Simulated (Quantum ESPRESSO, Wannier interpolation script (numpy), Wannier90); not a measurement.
# Spin Hall response of TiC, part 2 of 2

Wanted: a Wannier model of TiC with spin–orbit coupling and its spin Hall conductivity.

Quantum ESPRESSO and Wannier90; PBE, plane waves, spinors with spin–orbit coupling; Wannier interpolation.

So far. Step 2 (SCF on spinors): The run, held to time reversal, converged; its Fermi energy lies at 14.84 eV on this program's zero.

The database entry behind the starting cell differs from later determinations by our own check (0.1 to 0.3 % short, probably kX units), so it need not match the best structure at ambient conditions.

## 7. Check of the interpolation

Level of this step: PBE plane-wave DFT on spinors with spin-orbit coupling, PseudoDojo norm-conserving fully relativistic potentials; Wannier interpolation (Wannier90).

Before any sum the model is held against the path.

w.win

```
(the same file with)
geninterp = true
```

The run is started by

```sh
OMP_NUM_THREADS=1 postw90.x w > geninterp.out
```

The log of the run:

```text
[excerpt: banners, tables of k-points and intermediate centres left out]
                                    SYSTEM
                                    ------
                              Lattice Vectors (Ang)
                    a_1     0.000000   2.159300   2.159300
                    a_2     2.159300   0.000000   2.159300
                    a_3     2.159300   2.159300   0.000000
                   Unit Cell Volume:      20.13580  (Ang^3)
                        Reciprocal-Space Vectors (Ang^-1)
                    b_1    -1.454913   1.454913   1.454913
                    b_2     1.454913  -1.454913   1.454913
                    b_3     1.454913   1.454913  -1.454913
 *----------------------------------------------------------------------------*
 |   Site       Fractional Coordinate          Cartesian Coordinate (Ang)     |
 +----------------------------------------------------------------------------+
 | ti   1   0.00000   0.00000   0.00000   |    0.00000   0.00000   0.00000    |
 | c    1   0.50000   0.50000   0.50000   |    2.15930   2.15930   2.15930    |
 *----------------------------------------------------------------------------*
 *-------------------------------- POSTW90 -----------------------------------*
 |  Number of Wannier Functions               :                26             |
 |  Number of electrons per state             :                 1             |
 |  Scissor shift applied to conduction bands :             0.000             |
 |  Number of valence bands                   :       not defined             |
 |  Fermi energy (eV)                         :             0.000             |
 |  Output verbosity (1=low, 5=high)          :                 1             |
 |  Timing Level (1=low, 5=high)              :                 1             |
[... cut ...]
 |  Global interpolation k-points defined     :                 F             |
 *----------------------------------------------------------------------------*
 *----------------------------------------------------------------------------*
 *------------------------Generic Band Interpolation--------------------------*
 |  Compute Properties at given k-points      :                 T             |
 |  Calculate band gradients                  :                 F             |
 |  Write data into a single file             :                 T             |
 *----------------------------------------------------------------------------*
 *---------------------------------- K-MESH ----------------------------------*
 +----------------------------------------------------------------------------+
 |                    Distance to Nearest-Neighbour Shells                    |
 |                    ------------------------------------                    |
 |          Shell             Distance (Ang^-1)          Multiplicity         |
 |          -----             -----------------          ------------         |
 +----------------------------------------------------------------------------+
 | The b-vectors are chosen automatically                                     |
 | The following shells are used:                       1                     |
 +----------------------------------------------------------------------------+
 |                        Shell   # Nearest-Neighbours                        |
 |                        -----   --------------------                        |
 |                          1               8                                 |
 +----------------------------------------------------------------------------+
 | Completeness relation is fully satisfied [Eq. (B1), PRB 56, 12847 (1997)]  |
 +----------------------------------------------------------------------------+
 |                  b_k Vectors (Ang^-1) and Weights (Ang^2)                  |
 |                  ----------------------------------------                  |
 |            No.         b_k(x)      b_k(y)      b_k(z)        w_b           |
 |            ---        --------------------------------     --------        |
 +----------------------------------------------------------------------------+
 |                           b_k Directions (Ang^-1)                          |
 |                           -----------------------                          |
 |            No.           x           y           z                         |
 |            ---        --------------------------------                     |
 +----------------------------------------------------------------------------+
 Reading restart information from file w.chk :
 written on   at 23:57:42 ... done
 *---------------------------------------------------------------------------*
 |                      Generic Band Interpolation routines                  |
 *---------------------------------------------------------------------------*
 |                                All done.                                  |
 *---------------------------------------------------------------------------*
 *===========================================================================*
 *===========================================================================*
 All done: postw90 exiting
```

The job ended (1 MPI rank of Arm Neoverse V1, shared host).

Wannier model against the run's bands. Electronic bands along the path, in eV, zero at the Fermi level; # counts the bands kept:

```csv
point,#1,#2,#3,#4,#5,#6,#7,#8
Γ,0.74,0.74,0.74,0.74,0.77,0.77,1.71,1.71
X,-3.40,-3.40,-1.60,-1.60,-0.01,-0.01,0.03,0.03
U,-3.45,-3.45,-3.31,-3.31,-1.69,-1.69,1.52,1.52
K,-3.45,-3.45,-3.31,-3.31,-1.69,-1.69,1.52,1.52
Γ,0.74,0.74,0.74,0.74,0.77,0.77,1.71,1.71
L,-5.84,-5.84,-2.89,-2.89,-2.88,-2.88,3.04,3.04
```

The same for DFT:

```csv
point,#1,#2,#3,#4,#5,#6,#7,#8
Γ,0.74,0.74,0.74,0.74,0.77,0.77,1.71,1.71
X,-3.40,-3.40,-1.60,-1.60,-0.01,-0.01,0.03,0.03
U,-3.46,-3.46,-3.32,-3.32,-1.69,-1.69,1.53,1.53
K,-3.46,-3.46,-3.32,-3.32,-1.69,-1.69,1.53,1.53
Γ,0.74,0.74,0.74,0.74,0.77,0.77,1.71,1.71
L,-5.84,-5.84,-2.89,-2.89,-2.88,-2.88,3.02,3.02
```

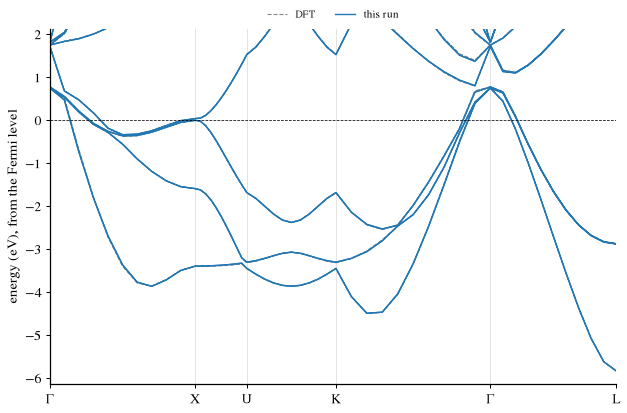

Electronic bands along the path; dashed: DFT.

Numbers from this step:

```yaml
miss_along_the_path_near_the_fermi_energy_r_m_s: 0.0097 eV
miss_along_the_path_near_the_fermi_energy_largest: 0.0455 eV
```

## 8. Sums over the zone

The spin Berry curvature peaks sharply where spin–orbit coupling splits states near the Fermi energy, so the sum is repeated on finer meshes, and a temperature smooths the occupation step.

A script takes Wannier90's subspace and gauge as they are, with no iterations of its own, and reads the exact spin matrices. Pairs of states closer than 0.02 eV are damped in the spin and orbital sums (the key broadening serves the optics alone). Meshes are rounded to multiples of the Wannier mesh, and the results are averaged over the point group, which imposes its zeros and equalities. 

berry.in

```
seed = w
model = wannier90
reduce_mesh = true
fermi_energy = 14.84482
temperature = 300
threads = 4
electrons = 8
meshes = 42 42 42  84 84 84  126 126 126
outer_window = 2.24 58.35
frozen_window = 2.24 17.84
broadening = 0.1
```

The run is started by

```sh
python berry.py berry.in
```

The log of the run:

```text
Wannier interpolation of Berry-phase quantities

 bands 54, functions 26, k-points 216 (6 6 6), neighbours 8
 states in the outer window: 44 to 52; frozen: 8 to 18
 subspace: Omega_I = 16.2135 A^2 [...]; least singular value of the projections 1.56e-01; [...]; share on the trial orbitals 0.9950
 total spread 26.6657 A^2
   n      centre (A)                     spread (A^2)
   1    0.0000    0.0000    0.0000     1.6386
   2    0.0000    0.0000    0.0000     1.6386
   3    0.0000    0.0000    0.0000     1.7742
   4    0.0000    0.0000    0.0000     1.7742
   5    0.0000    0.0000    0.0000     1.7742
   6    0.0000    0.0000    0.0000     1.7742
[...]
sums are averaged over 96 operations of the point group (48 with time reversal)
 Fermi level of the model for 8 electrons at 300 K: 14.8955 eV (+51 meV from the typed one)
 model ready after 9 s

 anomalous Hall conductivity at the Fermi level (S/cm)
   mesh            T = 0: yz          zx          xy    |  T: yz          zx          xy       seconds   points summed
   42   42   42          0.0         0.0         0.0  |         0.0         0.0         0.0      28.4     74088
   84   84   84          0.0         0.0         0.0  |         0.0         0.0         0.0       8.5     22464
  126  126  126          0.0         0.0         0.0  |         0.0         0.0         0.0      23.2     61776
 mesh 42 42 42: spin Hall z:xy x:yz y:zx    -154.9    -154.9    -154.9; orbital     980.2     980.2     980.2; Nernst   0.000   0.000   0.000
 mesh 84 84 84: spin Hall z:xy x:yz y:zx    -154.3    -154.3    -154.3; orbital     978.8     978.8     978.8; Nernst   0.000   0.000   0.000
 mesh 126 126 126: spin Hall z:xy x:yz y:zx    -154.5    -154.5    -154.5; orbital     978.9     978.9     978.9; Nernst   0.000   0.000   0.000
 largest part removed by the averaging on the shifted mesh 42 42 42 (noise of model and mesh): ahc 0, shc 2, ohc 36

 at the Fermi level, T = 300 K: states below 8.000, density of states 0.284 /eV a cell
[...]
plasma energies xx yy zz (eV):    3.592    3.592    3.592
[...]
spin Hall conductivity ((hbar/e) S/cm); rows current, columns field
   x         0.0        0.0        0.0
             0.0        0.0     -154.5
             0.0      154.5        0.0
   y         0.0        0.0      154.5
             0.0        0.0        0.0
          -154.5        0.0        0.0
   z         0.0     -154.5        0.0
           154.5        0.0        0.0
             0.0        0.0        0.0
 orbital (atom-centred) Hall conductivity ((hbar/e) S/cm); rows current, columns field
   x         0.0        0.0        0.0
             0.0        0.0      978.9
             0.0     -978.9        0.0
   y         0.0        0.0     -978.9
             0.0        0.0        0.0
           978.9        0.0        0.0
   z         0.0      978.9        0.0
          -978.9        0.0        0.0
             0.0        0.0        0.0
[...]
done after 69 s
```

It took 69 s on 4 threads; peak memory 0.46 GiB; 4.4 min of CPU time.

Counting electrons on the dense mesh moves the Fermi energy by +51 meV from the typed one; the mesh and smearing of the self-consistent run and the miss of the model all enter. All sums of the script use the moved value.

The model follows the run's bands within 1.5 eV of the Fermi energy to 9.7 meV r.m.s. and 46 meV at worst, inside the 50 and 400 meV that were set as limits.

On the meshes from coarse to fine the spin Hall component z:xy at 300 K reads -155, -154 and -154 (hbar/e) S/cm. The last step changes it by under 1 %, so at the Fermi energy the sum has settled for this model.

T = 300 K, mesh [126, 126, 126]. Table of spin Hall conductivity, z:xy = x:yz = y:zx by shift of the Fermi energy, zero at the neutral filling:

```csv
shift of the Fermi energy (eV),"spin Hall conductivity, z:xy = x:yz = y:zx ((hbar/e) S/cm)"
-1.4,-4.6
-1.2,-6.10
-1.0,-9.9
-0.8,-18.2
-0.6,-39.1
-0.4,-279
-0.2,-256
0.0,-154
0.2,-66.2
0.4,-68.2
0.6,-32.1
0.8,-36.5
1.0,-82.4
1.2,-61.6
1.4,-47.3
```

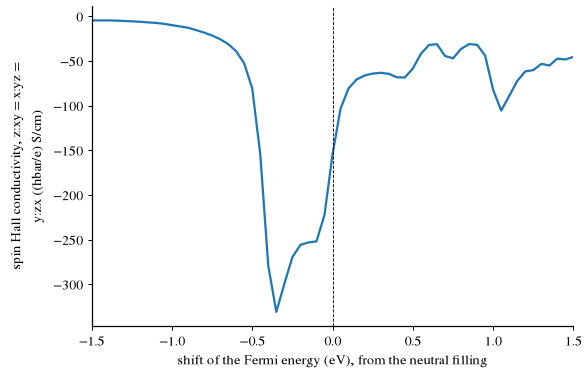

Spin Hall conductivity, z:xy = x:yz = y:zx against shift of the Fermi energy.

## 9. Spin Hall conductivity by postw90

postw90 gives one component by its own formula, as a check of size and sign.

w.win

```
(the same file with)
berry = true
berry_task = shc
shc_method = qiao
berry_kmesh = 18 18 18
shc_alpha = 1
shc_beta = 2
shc_gamma = 3
kubo_adpt_smr = false
kubo_smr_fixed_en_width = 0.02
fermi_energy_min = 13.8448
fermi_energy_max = 15.8448
fermi_energy_step = 0.1
```

The run is started by

```sh
OMP_NUM_THREADS=1 mpirun -n 4 postw90.x w > shc.out
```

The log of the run:

```text
[excerpt: banners, tables of k-points and intermediate centres left out]
                                    SYSTEM
                                    ------
                              Lattice Vectors (Ang)
                    a_1     0.000000   2.159300   2.159300
                    a_2     2.159300   0.000000   2.159300
                    a_3     2.159300   2.159300   0.000000
                   Unit Cell Volume:      20.13580  (Ang^3)
                        Reciprocal-Space Vectors (Ang^-1)
                    b_1    -1.454913   1.454913   1.454913
                    b_2     1.454913  -1.454913   1.454913
                    b_3     1.454913   1.454913  -1.454913
 *----------------------------------------------------------------------------*
 |   Site       Fractional Coordinate          Cartesian Coordinate (Ang)     |
 +----------------------------------------------------------------------------+
 | ti   1   0.00000   0.00000   0.00000   |    0.00000   0.00000   0.00000    |
 | c    1   0.50000   0.50000   0.50000   |    2.15930   2.15930   2.15930    |
 *----------------------------------------------------------------------------*
 *-------------------------------- POSTW90 -----------------------------------*
 |  Number of Wannier Functions               :                26             |
 |  Number of electrons per state             :                 1             |
 |  Scissor shift applied to conduction bands :             0.000             |
 |  Number of valence bands                   :       not defined             |
 |  Fermi energy     :      21 steps from   13.845 to   15.845 eV             |
 |  Output verbosity (1=low, 5=high)          :                 1             |
 |  Timing Level (1=low, 5=high)              :                 1             |
[... cut ...]
 +----------------------------------------------------------------------------+
 | Completeness relation is fully satisfied [Eq. (B1), PRB 56, 12847 (1997)]  |
 +----------------------------------------------------------------------------+
 |                  b_k Vectors (Ang^-1) and Weights (Ang^2)                  |
 |                  ----------------------------------------                  |
 |            No.         b_k(x)      b_k(y)      b_k(z)        w_b           |
 |            ---        --------------------------------     --------        |
 +----------------------------------------------------------------------------+
 |                           b_k Directions (Ang^-1)                          |
 |                           -----------------------                          |
 |            No.           x           y           z                         |
 |            ---        --------------------------------                     |
 +----------------------------------------------------------------------------+
 Reading restart information from file w.chk :
 written on   at 23:57:42 ... done
 Reading overlaps from w.mmn in get_AA_R
 Reading spin matrices from w.spn in get_SS_R : Created
 Reading spin matrices from w.spn in get_SHC_R : Created
 Reading overlaps from w.mmn in get_SHC_R
 Properties calculated in module  b e r r y
   * Spin Hall Conductivity
     Qiao's SHC (Phys.Rev.B 98.214402)
     Fermi energy scan
 Calculation started
 Interpolation grid: 18 18 18
 Using fixed smearing
       fixed smearing width    0.020 eV
 Output data files related to Spin Hall conductivity:
   * w-shc-fermiscan.dat
 All done: postw90 exiting
```

Hardware: 4 MPI ranks.

T = 0 K, mesh [18, 18, 18]. Spin Hall conductivity, z:xy against shift of the Fermi energy, zero at the Fermi energy typed for the model:

```csv
shift of the Fermi energy (eV),"spin Hall conductivity, z:xy ((hbar/e) S/cm)"
-1.000,-15.7
-0.900,-16.6
-0.800,-20.5
-0.700,-25.9
-0.600,-34.1
-0.500,-39.5
-0.400,-88
-0.300,120
-0.200,-141
-0.100,-156
0.000,-111
0.100,-100
0.200,-40.8
0.300,-33.8
0.400,-56.2
0.500,-559
0.600,1264
0.700,-31.3
0.800,-31.5
0.900,-28.6
1.000,-27.5
```

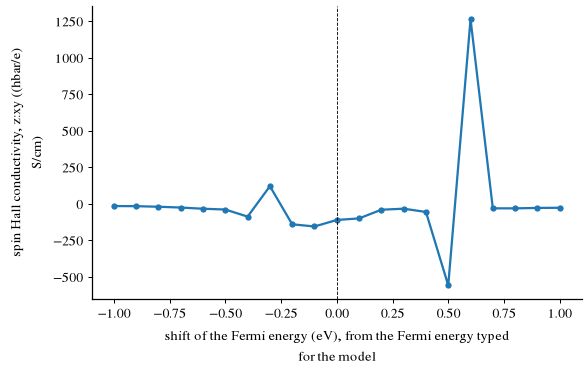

Spin Hall conductivity, z:xy, plotted against shift of the Fermi energy.

The scan is centred on the Fermi energy typed for the model. At zero temperature and on this coarse mesh it is a rough check: at zero shift it gives -111, and the dense sum at 300 K gave -154 for this component, at a Fermi energy moved by +51 meV.

## 10. By hand

The volume an atom is 10.07 Å³, and its cube root, d = 2.16 Å, serves as a length scale. One conductance quantum over that length gives (e²/h)/d = 3.874×10⁻⁵ S / 2.16×10⁻⁸ cm = 1794 S/cm. The computed -154 (ħ/e) × S/cm is -0.09 of that. For a sample with a resistivity of 50 μΩ cm (σ = 2×10⁴ S/cm, a value assumed for the example) the spin Hall angle, θ = (2e/ħ) σ_s/σ, would be 2 × -154/20000 = -1.5 %; authors who leave out the factor 2 quote half of that.

## 11. Summary of results

| Property | Result |
| --- | --- |
| spin Hall conductivity z:xy (spin:current,field) at 300 K | -154 (hbar/e) S/cm |
| Wannier functions | 26, miss along the path 9.7 meV r.m.s. near the Fermi energy |

**Reading.** The spin Hall conductivity z:xy is -154 (hbar/e) S/cm. Within ±1.0 eV this spin Hall component is largest in size, about -331, with the Fermi energy shifted by -0.35 eV; away from zero shift the mesh wasn't checked. Only the intrinsic part is computed; wherever there are carriers, scattering adds side-jump and skew parts of either sign.

[Logs and program files are shortened in this print: banners, set-up blocks, solver, clock and traceback lines can be left out without a mark of their own.]

[Logs are printed without paths, hosts, clocks, repeated set-up lines and the standing remarks that a program may print on its own settings, such as how far it seeks lower states.]

[Hosts, paths, dates, database ids (printed as entryN), source tags and the programs' standing remarks are cut or masked in the printed files.]

[Where a cell is said to come from a database of computed structures, the database is the Materials Project.]

[Lattice constants of own cells that a recipe calls measured were typed without a cited source.]

[This study's Quantum ESPRESSO runs used version 7.5.]
